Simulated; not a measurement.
**Run report: Al₆O₇, geometry relaxation (part 1 of 3)**

- system: Al₆O₇ (slab, 13 atoms in the cell)
- method: DFT PBE+D3(BJ), scalar-relativistic, plane waves, PAW, spin-polarised

The structure derives from an entry of the Crystallography Open Database. The input holds or restrains some coordinates. Forces given for the steps count only the free coordinates.

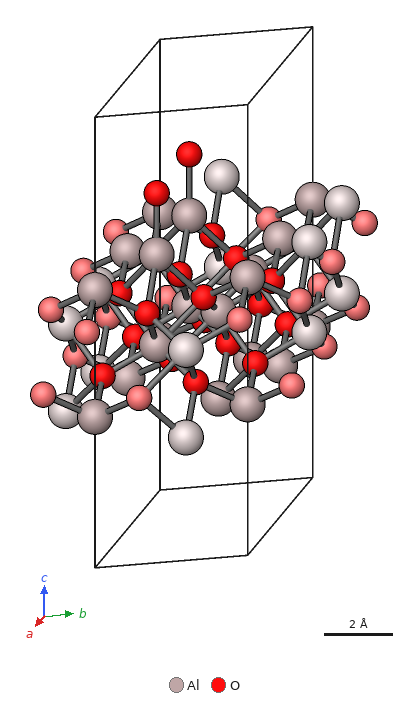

*The starting structure (ball-and-stick view of the 2 × 1 repeat of the cell, with the vacuum cut short, seen slightly off an axis; neighbours outside the cell are drawn fainter). An atom can appear more than once, as a periodic image.*

### The input
```yaml
crystal:
  lattice:
    - [4.7797809368, 0.0, 0.0]
    - [-2.3898904684, 4.1394117158, 0.0]
    - [0.0, 0.0, 23.8353718586]
  atoms:
    - { symbol: Al, position: [0.3333333333, 0.6666666667, 0.3566128547] }
    - { symbol: Al, position: [0.0, 0.0, 0.3771507848] }
    - { symbol: O, position: [0.3333333333, 0.360254655, 0.4124636832] }
    - { symbol: O, position: [0.639745345, 0.9730786783, 0.4124636832] }
    - { symbol: O, position: [0.0269213217, 0.6666666667, 0.4124636832] }
    - { symbol: Al, position: [0.6666666667, 0.3333333333, 0.4477765814] }
    - { symbol: Al, position: [0.3333333333, 0.6666666667, 0.4692993391] }
    - { symbol: O, position: [0.6638043812, 0.6400842675, 0.5039370226] }
    - { symbol: O, position: [0.3599157325, 0.0237201137, 0.5039370226] }
    - { symbol: O, position: [0.9762798863, 0.3361956188, 0.5039370226] }
    - { symbol: Al, position: [0.0, 0.0, 0.540430525] }
    - { symbol: Al, position: [0.6666666667, 0.3333333333, 0.5640471227] }
    - { symbol: O, position: [0.6666666667, 0.3333333333, 0.6429214952], spin: 2.0 }
basis:
  ecutwfc: 420
kpoints:
  mp_grid: { grid: [6, 6, 1] }
hamiltonian:
  xc: pbe
  dispersion: d3bj
scf:
  occupations: { method: gaussian, width: 0.05 }
output:
  forces: true
  eigenvalues: true
  populations: true
  write_density: true
  write_potential: true
  elf: true
  volumetric_format: npy
magnetization:
  spin_polarized: true
relax:
  adjacent_minimum: "off"
  f_tol: 0.03
  max_steps: 70
  constraints: [{ sites: [0, 1, 2, 3, 4, 5] }]
efield:
  axis: 3
  dipole_correction: true
```

Run on 2 threads of Intel Xeon @ 2.70GHz, 189 GiB of memory available, shared host.

Run as:
```bash
dft run input.yaml --threads 2 --pin off --max-ram 5120MiB --backend cpu --events-out ev --progress --plain --runs-dir out
```

### The program's output
```
Engine: dft, x86_64-unknown-linux-gnu
Pseudopotentials: kind: paw
Pseudopotential: Al, paw, valence charge 3, recommended cutoff 420 eV (normal), Al.paw
Pseudopotential: O, paw, valence charge 6, recommended cutoff 420 eV (normal), O.paw
Functional definition: PBE
  parameter kappa = 0.804
  parameter beta = 0.06672455060314922
  exchange = pbe_x(kappa = kappa, mu = beta*pi^2/3)
  correlation = pbe_c(beta = beta)
Crystal: 13 atoms, lattice volume = 471.594 Å³
Basis set: ecut = 420 eV, 9049 PW (Γ), exchange–correlation on 64×64×320 points (8 copies of the dense FFT grid, shifted against one another)
Bands: 44, of which v1, the nominal top of the filled ones, is band 30 counted from 1 (29 counted from 0)
Symmetry: 3 space group operations
k-points: 8 of 36 (time reversal used)
Non-local potential: Al, projectors of the file, l = 0: 2, l = 1: 2, l = 2: 1
Non-local potential: O, projectors of the file, l = 0: 2, l = 1: 2, l = 2: 1
PAW form: soft (Blöchl's): semilocal exchange-correlation on the pseudo side does not see the compensation charge
PAW one-centre angular grid: Al, 110 points (default); XC on 64 Gauss nodes
PAW one-centre angular grid: O, 110 points (default); XC on 64 Gauss nodes
Initial density: superposition of atomic densities (neutral atoms: chi_scale 0, normalization atom)
Starting moments: Σ|m| = 2 μB on 1 of 13 sites
Initial wavefunctions: pseudopotential atomic-orbital guess
Functional: x = pbe(κ = 0.804, μ = 0.2195149727645171), c = pbe(β = 0.06672455060314922)
SCF iter   1: F=—  HF=-7217.224705 eV  |F-HF|=—  |Δ(HF+E_count)|=         —  Δρ=6.03e-2 (↑4.04e-2 ↓6.03e-2)  dr2=5.67e1  dr2_m=2.59e0  M=0.059 μB ∫|m|=0.426 μB  β_m=0.30  ethr=3.10e-3  p=-0.000 e·Å  D=-2.64e-7 V/Å  ΔV_dip=0.00 eV  dr2_dipole=8.90e0  V_vac-E_F(+/−)=6.70/6.70 eV  ⟨swp⟩=11.1  Hψ=4262  notcnv=0  defer=19
efield: sawtooth ramp at fractional position 0.9498 (placed from the atoms, in the widest stretch of the axis that holds none; the zero of the levels goes with the place), width 0.1000; the density the first Hamiltonian is built on has a dipole p = -0.000 e·Å; the dipole correction subtracts the counter field D = -2.64e-7 V/Å, which shifts the + side's vacuum level by +0.00 eV against the − side's; the planar-averaged density in the ramp window peaks in size at 1.2e-6 e/Å³
preconditioner: auto → Resta (q_TF=auto, 1.935 Å⁻¹)  ε∞=1.9  [insulator: Δε(μ)=0.161 eV  Ē_g=12.658 eV  σ=0.050 eV  W_gap=0.53  n_scr=68 (ndim 8)  ℏωp=11.7 eV  f_vac=0.599  D(μ)=2.04/eV (n_scr^D=6)  ε∞_Penn≈1.9  vacuum switching on, ρ_ref=1.2e-2 e/Å³]
spin=Collinear: Resta preconditioning applied to the charge; magnetization (m = ρ↑ − ρ↓) channel mixes plain (no charge-response kernel on spin).
SCF iter   2: F=—  HF=-7228.108451 eV  |F-HF|=—  |Δ(HF+E_count)|=    1.09e1  Δρ=8.16e-2 (↑8.16e-2 ↓4.87e-2)  dr2=6.43e2  dr2_m=1.40e0  M=0.401 μB ∫|m|=0.618 μB  β_m=0.30  ethr=3.10e-3  p=-1.192 e·Å  D=-4.57e-1 V/Å  ΔV_dip=10.90 eV  dr2_dipole=2.98e2  V_vac-E_F(+/−)=10.84/-0.06 eV  ⟨swp⟩=7.2  Hψ=2175  notcnv=0  defer=130  κ⁻¹=1.0e0(r=1)
preconditioner: auto → LDOS  [metal: Δε(μ)=0.035 eV  Ē_g=11.271 eV  σ=0.050 eV  W_gap=0.34  n_scr=68 (ndim 8)  ℏωp=11.8 eV  f_vac=0.604  D(μ)=7.92/eV (n_scr^D=54)]
spin=Collinear: LDOS preconditioning applied to the charge; magnetization (m = ρ↑ − ρ↓) channel mixes plain (no charge-response kernel on spin).
SCF iter   3: F=—  HF=-7209.747404 eV  |F-HF|=—  |Δ(HF+E_count)|=    1.84e1  Δρ=3.18e-2 (↑2.17e-2 ↓3.18e-2)  dr2=1.65e1  dr2_m=6.11e-1  M=0.191 μB ∫|m|=0.417 μB  β_m=0.30  ethr=3.10e-3  p=-0.184 e·Å  D=-7.08e-2 V/Å  ΔV_dip=1.69 eV  dr2_dipole=5.28e-1  V_vac-E_F(+/−)=7.41/5.72 eV  ⟨swp⟩=4.8  Hψ=1876  notcnv=0  defer=144  κ⁻¹=1.3e-3(r=2)
SCF iter   4: F=—  HF=-7206.840753 eV  |F-HF|=—  |Δ(HF+E_count)|=    2.91e0  Δρ=1.28e-2 (↑9.69e-3 ↓1.28e-2)  dr2=4.35e0  dr2_m=1.53e-1  M=0.334 μB ∫|m|=0.543 μB  β_m=0.30  ethr=3.10e-3  p=-0.325 e·Å  D=-1.25e-1 V/Å  ΔV_dip=2.97 eV  dr2_dipole=2.48e-1  V_vac-E_F(+/−)=7.85/4.88 eV  ⟨swp⟩=3.4  Hψ=1464  notcnv=0  defer=137  κ⁻¹=4.3e-4(r=3)
SCF iter   5: F=—  HF=-7206.383691 eV  |F-HF|=—  |Δ(HF+E_count)|=   4.57e-1  Δρ=8.87e-3 (↑4.76e-3 ↓8.87e-3)  dr2=1.19e0  dr2_m=5.95e-2  M=0.627 μB ∫|m|=0.747 μB  β_m=0.30  ethr=3.10e-3  p=-0.349 e·Å  D=-1.34e-1 V/Å  ΔV_dip=3.19 eV  dr2_dipole=6.84e-2  V_vac-E_F(+/−)=7.91/4.72 eV  ⟨swp⟩=3.1  Hψ=1232  notcnv=0  defer=143  κ⁻¹=4.9e-5(r=4)
SCF iter   6: F=—  HF=-7206.274832 eV  |F-HF|=—  |Δ(HF+E_count)|=   1.09e-1  Δρ=5.35e-3 (↑3.02e-3 ↓5.35e-3)  dr2=3.38e-1  dr2_m=2.61e-2  M=0.648 μB ∫|m|=0.773 μB  β_m=0.30  ethr=1.98e-3  p=-0.362 e·Å  D=-1.39e-1 V/Å  ΔV_dip=3.31 eV  dr2_dipole=2.05e-2  V_vac-E_F(+/−)=8.14/4.83 eV  ⟨swp⟩=2.3  Hψ=776  notcnv=0  defer=145  κ⁻¹=1.5e-5(r=5)
SCF iter   7: F=—  HF=-7206.276066 eV  |F-HF|=—  |Δ(HF+E_count)|=   1.23e-3  Δρ=3.93e-3 (↑2.43e-3 ↓3.93e-3)  dr2=1.64e-1  dr2_m=1.47e-2  M=0.643 μB ∫|m|=0.769 μB  β_m=0.30  ethr=5.64e-4  p=-0.363 e·Å  D=-1.39e-1 V/Å  ΔV_dip=3.32 eV  dr2_dipole=5.32e-3  V_vac-E_F(+/−)=8.25/4.93 eV  ⟨swp⟩=2.1  Hψ=805  notcnv=0  defer=145  κ⁻¹=1.4e-6(r=6)
SCF iter   8: F=—  HF=-7206.266155 eV  |F-HF|=—  |Δ(HF+E_count)|=   9.91e-3  Δρ=2.17e-3 (↑1.59e-3 ↓2.17e-3)  dr2=4.77e-2  dr2_m=6.33e-3  M=0.710 μB ∫|m|=0.828 μB  β_m=1.00  ethr=2.73e-4  p=-0.364 e·Å  D=-1.40e-1 V/Å  ΔV_dip=3.33 eV  dr2_dipole=2.14e-3  V_vac-E_F(+/−)=8.35/5.02 eV  ⟨swp⟩=2.7  Hψ=815  notcnv=0  defer=145  κ⁻¹=1.0e-7(r=7)
SCF iter   9: F=—  HF=-7206.277474 eV  |F-HF|=—  |Δ(HF+E_count)|=   1.13e-2  Δρ=1.64e-3 (↑1.64e-3 ↓1.23e-3)  dr2=1.40e-2  dr2_m=5.61e-3  M=0.886 μB ∫|m|=0.995 μB  β_m=1.00  ethr=7.96e-5  p=-0.372 e·Å  D=-1.43e-1 V/Å  ΔV_dip=3.40 eV  dr2_dipole=9.71e-5  V_vac-E_F(+/−)=8.40/5.00 eV  ⟨swp⟩=2.8  Hψ=1232  notcnv=0  defer=145  κ⁻¹=1.0e-7(r=8)
SCF iter  10: F=—  HF=-7206.298765 eV  |F-HF|=—  |Δ(HF+E_count)|=   2.13e-2  Δρ=1.04e-3 (↑1.04e-3 ↓6.60e-4)  dr2=1.67e-2  dr2_m=1.06e-3  M=0.958 μB ∫|m|=1.077 μB  β_m=1.00  ethr=2.33e-5  p=-0.373 e·Å  D=-1.43e-1 V/Å  ΔV_dip=3.41 eV  dr2_dipole=2.81e-3  V_vac-E_F(+/−)=8.35/4.94 eV  ⟨swp⟩=2.4  Hψ=1078  notcnv=0  defer=145  κ⁻¹=2.7e-7(r=8)
SCF iter  11: F=—  HF=-7206.299617 eV  |F-HF|=—  |Δ(HF+E_count)|=   8.52e-4  Δρ=4.00e-4 (↑4.00e-4 ↓3.80e-4)  dr2=1.32e-3  dr2_m=3.94e-4  M=0.973 μB ∫|m|=1.104 μB  β_m=1.20  ethr=2.33e-5  p=-0.377 e·Å  D=-1.45e-1 V/Å  ΔV_dip=3.45 eV  dr2_dipole=1.61e-6  V_vac-E_F(+/−)=8.38/4.94 eV  ⟨swp⟩=2.1  Hψ=828  notcnv=0  defer=145
Mixer restart at iter 11: flushing history
spin-set hold released at iteration 11 (site moments contracting): the magnetisation degrees of freedom join the quasi-Newton model from the next iteration; the mixer history was flushed
SCF iter  12: F=—  HF=-7206.299906 eV  |F-HF|=—  |Δ(HF+E_count)|=   2.89e-4  Δρ=1.88e-4 (↑1.73e-4 ↓1.88e-4)  dr2=6.12e-4  dr2_m=2.84e-5  M=0.975 μB ∫|m|=1.114 μB  β_m=0.46  ethr=2.20e-6  p=-0.376 e·Å  D=-1.44e-1 V/Å  ΔV_dip=3.44 eV  dr2_dipole=9.83e-8  V_vac-E_F(+/−)=8.37/4.93 eV  ⟨swp⟩=2.8  Hψ=1007  notcnv=0  defer=145
density mixer auto → msr1: a metal under ldos (density of states about μ 0.56 of a free-electron gas's, 68 screened modes)
SCF iter  13: F=—  HF=-7206.300529 eV  |F-HF|=—  |Δ(HF+E_count)|=   6.23e-4  Δρ=1.17e-4 (↑1.16e-4 ↓1.17e-4)  dr2=1.82e-4  dr2_m=3.63e-5  M=0.977 μB ∫|m|=1.126 μB  β_m=0.73  ethr=1.02e-6  p=-0.376 e·Å  D=-1.44e-1 V/Å  ΔV_dip=3.44 eV  dr2_dipole=2.27e-6  V_vac-E_F(+/−)=8.36/4.92 eV  ⟨swp⟩=2.6  Hψ=994  notcnv=0  defer=145
SCF iter  14: F=—  HF=-7206.300915 eV  |F-HF|=—  |Δ(HF+E_count)|=   3.86e-4  Δρ=3.96e-5 (↑2.51e-5 ↓3.96e-5)  dr2=2.76e-5  dr2_m=2.45e-6  M=0.976 μB ∫|m|=1.126 μB  β_m=0.87  ethr=3.04e-7  p=-0.376 e·Å  D=-1.44e-1 V/Å  ΔV_dip=3.44 eV  dr2_dipole=4.39e-6  V_vac-E_F(+/−)=8.35/4.91 eV  ⟨swp⟩=2.9  Hψ=1013  notcnv=0  defer=145
SCF iter  15: F=-7206.300913 eV  HF=-7206.300924 eV  |F-HF|=1.10e-5  |Δ(HF+E_count)|=   9.31e-6  Δρ=2.14e-5 (↑1.80e-5 ↓2.14e-5)  dr2=1.11e-5  dr2_m=1.09e-7  M=0.976 μB ∫|m|=1.125 μB  ethr=3.75e-8  p=-0.376 e·Å  D=-1.44e-1 V/Å  ΔV_dip=3.44 eV  dr2_dipole=2.43e-6  V_vac-E_F(+/−)=8.35/4.91 eV  ⟨swp⟩=34.3  Hψ=9816  notcnv=0
SCF 1 converged in 15 iterations: F = -7206.300913 eV  dr2 = 1.11e-5
  greatest PAW one-centre occupation: 0.882 electrons in one spin orbital (limit 2), on the O atom at site 12 (counted from 0), in its partial waves of l = 0
relax step   1: F+E_penalty+E_count = -7206.30091296 eV  Δ(F+E_penalty+E_count) = +0.000e0 eV  max|allowed force component| = 4.625e0 eV/Å  Δτ_max = 0.0000 Å  (15 SCF iters, dr2 threshold 2.25e-5 eV, accepted)
Initial density: handed on by an earlier stage of this run
Starting moments: Σ|m| = 2 μB on 1 of 13 sites; this step starts from the density that it was given
Initial wavefunctions: those handed on with the density
iter 1 solved again at ethr=1.12e-3 eV; its pass at ethr=3.10e-3 eV (dr2=6.72e-1 eV) is discarded
```

Run time: the PBE+D3(BJ) relaxation behind this (13 atoms in its input) took 4.3 min (wall time) on 2 threads of Intel Xeon at 2.7 GHz. The machine was shared, so the time is rough. The program was a development build.
